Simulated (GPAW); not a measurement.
# The Li K absorption edge of LiMg: what the core hole does

LiMg (space group P6̄m2, No. 187), a = 3.108 Å and c = 5.025 Å. Nearest to the absorbing atom are six Mg at 3.09 Å and six Li at 3.11 Å. GPAW gave the spectrum, with LDA and dipole transitions into the empty bands. The lines are broadened by a Gaussian of 0.9 eV full width that widens to 3.5 eV at 25 eV.

Both curves are for the same site and scaled to the same mean over the first 18 eV, so a change of the whole doesn't show. Each counts energy from its own Fermi level.

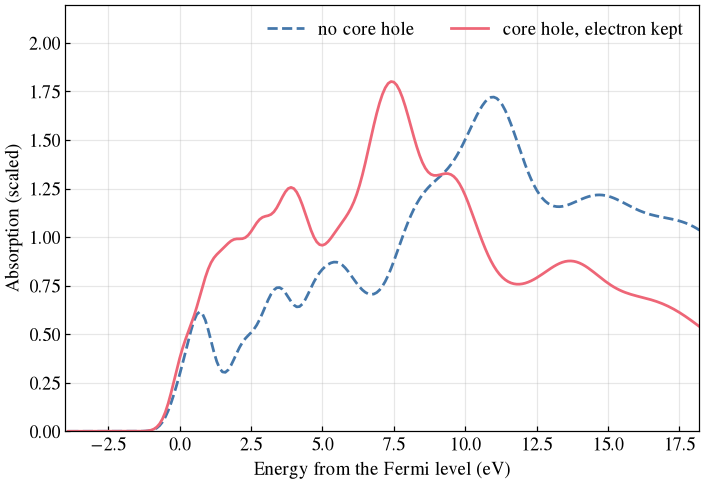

With the hole, the first 6 eV of the scaled curve hold 1.6 times the weight that they hold without it. Point by point the curves differ by up to 55 % of the greatest height. A core hole attracts the excited electron and pulls the empty states of its atom down. Only 5.9 Å part a hole from its images, so a larger cell could change the shape somewhat. At the upper end the intensity may be too low, as the partial waves used there are incomplete. The run says nothing on whether this crystal structure is the stable one.

Values given without a source come from calculations.

Run times and hardware (GPAW, LDA, LiMg, cutoff 500 eV), all on 4 MPI ranks of Intel Xeon Platinum 8488C (Sapphire Rapids), shared host:

| run | atoms | k-mesh | spectrum's k-mesh | empty bands | core hole | wall time |
| --- | --- | --- | --- | --- | --- | --- |
| SCF | 2 | 9×9×5 | – | – | – | 4.9 s |
| core-level spectrum | 2 | 13×13×7 | 9×9×5 | 28 | – | 25 s |
| core-level spectrum | 8 | 4×4×4 | 5×5×5 | 103 | XCH | 54 s |
